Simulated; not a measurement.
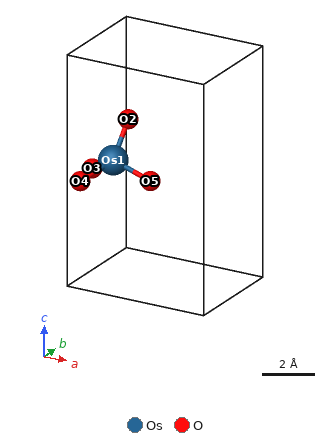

**Figure 1.** The structure as given in the input (ball-and-stick view of the cell of the calculation, with the vacuum cut short, seen slightly off an axis; atoms are numbered from 1 in the order of the input). An atom can appear more than once, as a periodic image. Near neighbours in the periodic cell (some may lie outside the picture): Os has 4 O at 1.71 to 1.84 Å; O has 1 Os at 1.71 to 1.84 Å.

# Run report: OsO₄, single-point calculation

The run: single-point calculation of OsO₄ (molecule in a box, 5 atoms in the cell). Method and program: DFT PBE, scalar-relativistic, plane waves, PAW, no spin polarisation.

The structure derives from an entry of the Crystallography Open Database. It belongs to a series of runs on one base structure; here: the molecular layer at its places in the relaxed adsorbed structure. Figures and captions count atoms from 1; the log counts them from 0 in places.

What the program printed
```
Warning: at least one further symmetry operation maps every atom of the structure, as the run holds it, onto an atom to within 2.97e-5 (fractional), and is not used: no operation is sought that the atoms, as the run holds them, miss by more than 2.00e-5, twice crystal.symmetry.tolerance (1.0e-5). The run uses 1 unitary operations. The run imposes no operation that its atoms and lattice do not hold. Figures that only the operations left out would make equal are not made equal, and some can differ by far more than the structure misses those operations by: interpolated phonon frequencies and what the tetrahedron methods give by atom among them (crystal.symmetry.tolerance lists what is known). If the more symmetric structure is meant (of a frozen-density pass: in the run whose state it reads), write the positions to more decimals or symmetrise them. If the atoms are displaced on purpose, the operation is rightly left out
Engine: dft, x86_64-unknown-linux-gnu
Pseudopotentials: kind: paw
Pseudopotential: Os, paw, valence charge 16, recommended cutoff 420 eV (normal), Os.paw
Pseudopotential: O, paw, valence charge 6, recommended cutoff 420 eV (normal), O.paw
Functional definition: PBE
  parameter kappa = 0.804
  parameter beta = 0.06672455060314922
  exchange = pbe_x(kappa = kappa, mu = beta*pi^2/3)
  correlation = pbe_c(beta = beta)
Crystal: 5 atoms, lattice volume = 1424.476 Å³
Basis set: ecut = 420 eV, 27757 PW (Γ), exchange–correlation on 108×108×384 points (8 copies of the dense FFT grid, shifted against one another)
Bands: 25, of which v1, the nominal top of the filled ones, is band 20 counted from 1 (19 counted from 0)
Symmetry: 1 space group operations
Space group: P1 (ITA 1), of the structure as read, at distance tolerance 1.1e-4 Å
k-points: 4
Non-local potential: Os, projectors of the file, l = 0: 3, l = 1: 2, l = 2: 2, l = 3: 1
Non-local potential: O, projectors of the file, l = 0: 2, l = 1: 2, l = 2: 1
PAW form: soft (Blöchl's): semilocal exchange-correlation on the pseudo side does not see the compensation charge
PAW one-centre angular grid: Os, 590 points (default); XC on 64 Gauss nodes
PAW one-centre angular grid: O, 110 points (default); XC on 64 Gauss nodes
Initial density: superposition of atomic densities (neutral atoms: chi_scale 0, normalization atom), corrected by the library's trained network
Initial wavefunctions: pseudopotential atomic-orbital guess
Functional: x = pbe(κ = 0.804, μ = 0.2195149727645171), c = pbe(β = 0.06672455060314922)
SCF iter   1: F=—  HF=-13647.336228 eV  |F-HF|=—  |Δ(HF+E_count)|=         —  Δρ=5.08e-3  dr2=3.22e-1  ethr=1.77e-3  p=0.131 e·Å  D=1.66e-2 V/Å  ΔV_dip=-0.45 eV  dr2_dipole=9.93e-5  V_vac-E_F(+/−)=6.93/7.38 eV  ⟨swp⟩=6.0  Hψ=490  notcnv=0
efield: sawtooth ramp at fractional position 0.1471 (placed from the atoms, in the widest stretch of the axis that holds none; the zero of the levels goes with the place), width 0.0400; the density the first Hamiltonian is built on has a dipole p = 0.131 e·Å; the dipole correction subtracts the counter field D = 1.66e-2 V/Å, which shifts the + side's vacuum level by -0.45 eV against the − side's; the planar-averaged density in the ramp window peaks in size at 2.2e-7 e/Å³
preconditioner: auto → Resta (q_TF=auto, 1.504 Å⁻¹)  ε∞=1.3  [insulator: Δε(μ)=1.869 eV  Ē_g=9.506 eV  σ=0.050 eV  W_gap=1.00  n_scr=78 (ndim 8)  ℏωp=5.6 eV  f_vac=0.903  D(μ)=0.00/eV (n_scr^D=0)  ε∞_Penn≈1.3  vacuum switching on, ρ_ref=6.6e-3 e/Å³]
SCF iter   2: F=—  HF=-13647.424309 eV  |F-HF|=—  |Δ(HF+E_count)|=   8.81e-2  Δρ=7.45e-3  dr2=1.09e0  ethr=8.06e-4  p=0.115 e·Å  D=1.45e-2 V/Å  ΔV_dip=-0.39 eV  dr2_dipole=1.87e-6  V_vac-E_F(+/−)=7.09/7.49 eV  ⟨swp⟩=3.0  Hψ=218  notcnv=0  defer=4  recentre
SCF iter   3: F=—  HF=-13647.300620 eV  |F-HF|=—  |Δ(HF+E_count)|=   1.24e-1  Δρ=3.11e-3  dr2=1.13e-1  ethr=8.06e-4  p=0.121 e·Å  D=1.54e-2 V/Å  ΔV_dip=-0.42 eV  dr2_dipole=2.14e-5  V_vac-E_F(+/−)=7.05/7.46 eV  ⟨swp⟩=2.0  Hψ=176  notcnv=0  defer=4
SCF iter   4: F=—  HF=-13647.301966 eV  |F-HF|=—  |Δ(HF+E_count)|=   1.35e-3  Δρ=2.77e-3  dr2=1.43e-1  ethr=2.82e-4  p=0.131 e·Å  D=1.67e-2 V/Å  ΔV_dip=-0.45 eV  dr2_dipole=6.85e-4  V_vac-E_F(+/−)=7.07/7.52 eV  ⟨swp⟩=3.0  Hψ=200  notcnv=0  defer=4
SCF iter   5: F=—  HF=-13647.288925 eV  |F-HF|=—  |Δ(HF+E_count)|=   1.30e-2  Δρ=3.35e-4  dr2=1.07e-3  ethr=2.82e-4  p=0.119 e·Å  D=1.51e-2 V/Å  ΔV_dip=-0.41 eV  dr2_dipole=3.71e-7  V_vac-E_F(+/−)=7.17/7.57 eV  ⟨swp⟩=2.0  Hψ=128  notcnv=0  defer=4
SCF iter   6: F=—  HF=-13647.289292 eV  |F-HF|=—  |Δ(HF+E_count)|=   3.66e-4  Δρ=1.54e-4  dr2=3.60e-4  ethr=2.67e-6  p=0.119 e·Å  D=1.51e-2 V/Å  ΔV_dip=-0.41 eV  dr2_dipole=2.65e-7  V_vac-E_F(+/−)=7.18/7.59 eV  ⟨swp⟩=2.0  Hψ=142  notcnv=0  defer=4
SCF iter   7: F=—  HF=-13647.289415 eV  |F-HF|=—  |Δ(HF+E_count)|=   1.23e-4  Δρ=1.26e-4  dr2=3.27e-4  ethr=8.99e-7  p=0.120 e·Å  D=1.53e-2 V/Å  ΔV_dip=-0.41 eV  dr2_dipole=4.78e-6  V_vac-E_F(+/−)=7.18/7.59 eV  ⟨swp⟩=2.8  Hψ=153  notcnv=0  defer=4
SCF iter   8: F=—  HF=-13647.289394 eV  |F-HF|=—  |Δ(HF+E_count)|=   2.10e-5  Δρ=3.69e-5  dr2=1.58e-5  ethr=8.19e-7  p=0.119 e·Å  D=1.52e-2 V/Å  ΔV_dip=-0.41 eV  dr2_dipole=7.37e-9  V_vac-E_F(+/−)=7.18/7.59 eV  ⟨swp⟩=1.0  Hψ=96  notcnv=0  defer=4
SCF iter   9: F=—  HF=-13647.289674 eV  |F-HF|=—  |Δ(HF+E_count)|=   2.80e-4  Δρ=9.44e-6  dr2=8.54e-7  ethr=3.95e-8  p=0.119 e·Å  D=1.52e-2 V/Å  ΔV_dip=-0.41 eV  dr2_dipole=3.49e-11  V_vac-E_F(+/−)=7.18/7.59 eV  ⟨swp⟩=2.0  Hψ=140  notcnv=0  defer=4
SCF iter  10: F=—  HF=-13647.289674 eV  |F-HF|=—  |Δ(HF+E_count)|=   8.35e-7  Δρ=1.34e-5  dr2=3.47e-6  ethr=2.14e-9  p=0.119 e·Å  D=1.52e-2 V/Å  ΔV_dip=-0.41 eV  dr2_dipole=4.85e-14  V_vac-E_F(+/−)=7.18/7.59 eV  ⟨swp⟩=2.0  Hψ=156  notcnv=0  defer=4
SCF iter  11: F=-13647.289674 eV  HF=-13647.289674 eV  |F-HF|=3.24e-8  |Δ(HF+E_count)|=   3.13e-7  Δρ=2.16e-6  dr2=5.19e-8  ethr=2.50e-10  p=0.119 e·Å  D=1.52e-2 V/Å  ΔV_dip=-0.41 eV  dr2_dipole=9.78e-12  V_vac-E_F(+/−)=7.18/7.59 eV  ⟨swp⟩=9.0  Hψ=472  notcnv=0
SCF 1 converged in 11 iterations: F = -13647.289674 eV  dr2 = 5.19e-8
  greatest PAW one-centre occupation: 1.000 electrons in one spin orbital (limit 2), on the Os atom at site 0 (counted from 0), in its partial waves of l = 0
```

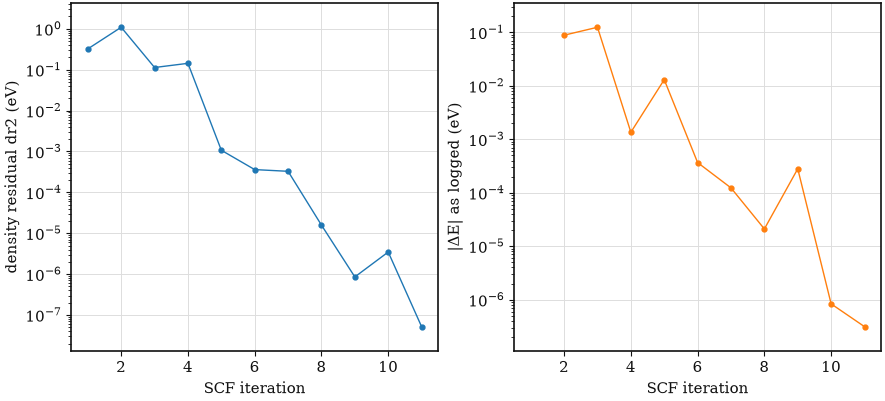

**Figure 2.** Convergence of the self-consistent field: density residual dr2 and size of the energy change against the SCF iteration. The residual falls unevenly and jumps up by a factor of two or more 2 times on the way down.

```
SCF converged after 11 iterations
Free energy (F): -13647.289674 eV
Harris-Foulkes:  -13647.289674 eV  (|F-HF|=3.24e-8)
Internal energy: -13647.289674 eV  (E = F + TS)
E sigma→0 (E₀):  -13647.289674 eV
Fermi energy:    -6.779593 eV
Dipole field:    D = 0.015160 V/Å  (p = 0.119345 e·Å, saw-weighted, corrected)
Work function:   Φ+ = 7.1826 eV   Φ− = 7.5940 eV
Levels:          The Fermi level and band energies are counted from a zero that moves with the ramp; work functions are not
--- Per-component energies (eV) ---
  E_band       = -952.386750
  E_kinetic    = 1226.773374
  E_local      = -16888.626058  (includes V_loc(G=0)·N_el)
  E_nonlocal   = 191.428814
  E_hartree    = 7752.927805
  E_xc         = -548.989771
  E_vxc        = -642.961047  (∫ρ·V_xc dr)
  E_paw        = -9638.376785  (= ΣΔE_a)
  E_vpaw       = -345.165611  (= ΣTr[D̂ρ^β])
  E_aug_tail   = 0.009087  (compensation charges beyond the density's cutoff)
  E_efield     = 0.000905  (sawtooth field / dipole correction)
  E_vefield    = 0.297937  (∫n·V_field dr)
  E_ewald      = 4257.562954
  E_smearing   = -0.000000  (= −TS)
  E_closure    = -0.000000  (closes the sum)
  Σ components = -13647.289674   (vs F -13647.289674, Δ=0.00e0)
--- Forces (eV/Å), atoms counted from 1 ---
  atom   1  Os    -0.00183591    -1.90336217    -5.40307288
  atom   2  O      0.00039587    -1.27411776     1.08036180
  atom   3  O      4.21354354     0.04307847     0.65755441
  atom   4  O      0.00058847     3.09196708     3.00730041
  atom   5  O     -4.21276811     0.04246136     0.65784861
  max |Σ_I F_I| component: 7.61e-5 eV/Å
--- Band table (eV) ---
  k-point 0: bands = ["-95.2798", "-54.8261", "-54.6093", "-54.5217", "-25.0632", "-24.2026", "-23.6299", "-23.5955", "-12.3388", "-12.3288", "-12.0328", "-11.5524", "-11.4703", "-10.1836", "-9.0745", "-9.0003", "-8.7917", "-8.1318", "-7.9654", "-7.5950", "-5.9630", "-4.7593", "-4.1585", "-4.1205", "-1.6483"]
  k-point 1: bands = ["-95.2798", "-54.8261", "-54.6093", "-54.5217", "-25.0631", "-24.2026", "-23.6299", "-23.5956", "-12.3401", "-12.3280", "-12.0352", "-11.5524", "-11.4694", "-10.1815", "-9.0733", "-8.9969", "-8.7824", "-8.1330", "-7.9752", "-7.6058", "-5.9632", "-4.7497", "-4.1563", "-4.1253", "-1.6652"]
  k-point 2: bands = ["-95.2798", "-54.8261", "-54.6093", "-54.5217", "-25.0631", "-24.2015", "-23.6313", "-23.5955", "-12.3367", "-12.3302", "-12.0335", "-11.5660", "-11.4640", "-10.1691", "-9.0631", "-9.0088", "-8.7822", "-8.1373", "-7.9667", "-7.6034", "-5.9533", "-4.7710", "-4.2005", "-4.1192", "-1.5981"]
  k-point 3: bands = ["-95.2798", "-54.8261", "-54.6093", "-54.5217", "-25.0631", "-24.2015", "-23.6313", "-23.5955", "-12.3367", "-12.3302", "-12.0335", "-11.5660", "-11.4640", "-10.1691", "-9.0631", "-9.0088", "-8.7822", "-8.1373", "-7.9667", "-7.6034", "-5.9533", "-4.7710", "-4.2005", "-4.1192", "-1.5981"]
```

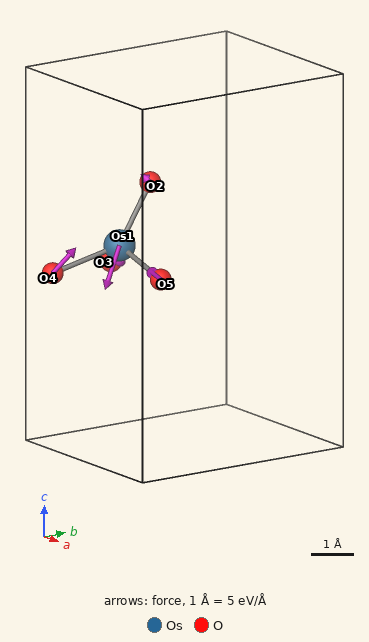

**Figure 3.** Forces on the atoms as pink arrows (ball-and-stick view of the cell of the calculation, with the vacuum cut short, seen slightly off an axis; atoms are numbered from 1 in the order of the input). The largest act on Os1 (5.73 eV/Å); O4 (4.31 eV/Å); O3, O5 (4.26 eV/Å). The geometry is not a stationary point of this energy.

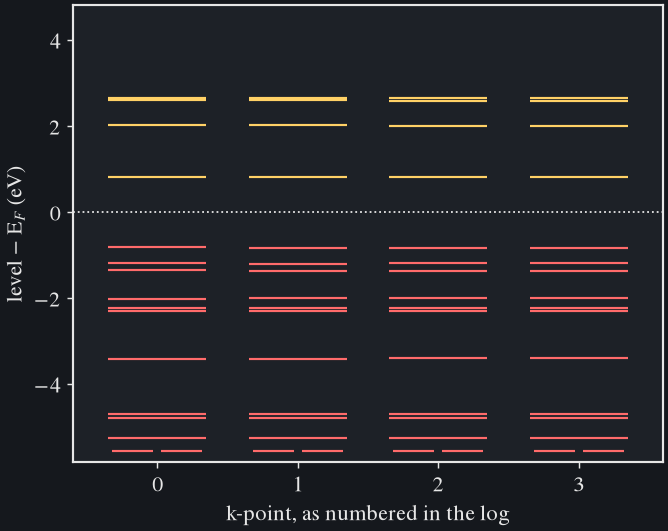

**Figure 4.** Kohn–Sham levels near the Fermi level (dotted) at the few k-points that the log prints; levels within 0.02 eV of each other stand side by side. Among these points the highest filled and lowest empty levels are 1.63 eV apart, which is the gap on the mesh.

The run was set up as follows.

Input file
```yaml
crystal:
  lattice:
    - [7.7853497811, 0.0, 0.0]
    - [-3.8926748905, 6.7423106877, 0.0]
    - [0.0, 0.0, 27.1374004123]
  atoms:
    - { symbol: Os, position: [0.1809527414, 0.3619108285, 0.6511353028] }
    - { symbol: O, position: [0.2402610971, 0.4805467803, 0.7066596507] }
    - { symbol: O, position: [-0.0006431601, 0.4250729583, 0.6276149088] }
    - { symbol: O, position: [0.0518089741, 0.1036347974, 0.6293596404] }
    - { symbol: O, position: [0.4257067888, 0.425097697, 0.6276110723] }
basis:
  ecutwfc: 420
kpoints:
  mp_grid: { grid: [2, 2, 1] }
hamiltonian:
  xc: pbe
scf:
  occupations: { method: gaussian, width: 0.05 }
output:
  forces: true
  eigenvalues: true
  write_density: true
  volumetric_format: npy
efield:
  axis: 3
  dipole_correction: true
  ramp_width: 0.04
```

Run as:
```bash
dft run input.yaml --threads 4 --pin off --max-ram 10240MiB --backend cpu --events-out ev --progress --plain --runs-dir out
```

Results in brief

| quantity | value |
| --- | --- |
| outcome | converged |
| electrons treated | 40 |
| free energy | −13647.2897 eV |
| Fermi energy | −6.780 eV |
| gap on the k-point mesh | 1.63 eV |
| largest force (length of the vector) | 5.729 eV/Å |
| hardware | 4 threads of Intel Xeon (Sapphire Rapids), 32 GiB of memory available, shared host |
| wall time | 2.7 s (CPU time 10 s) |
| peak memory | 1.4 GiB |

Notes

Spin–orbit coupling is left out, which matters for Os.
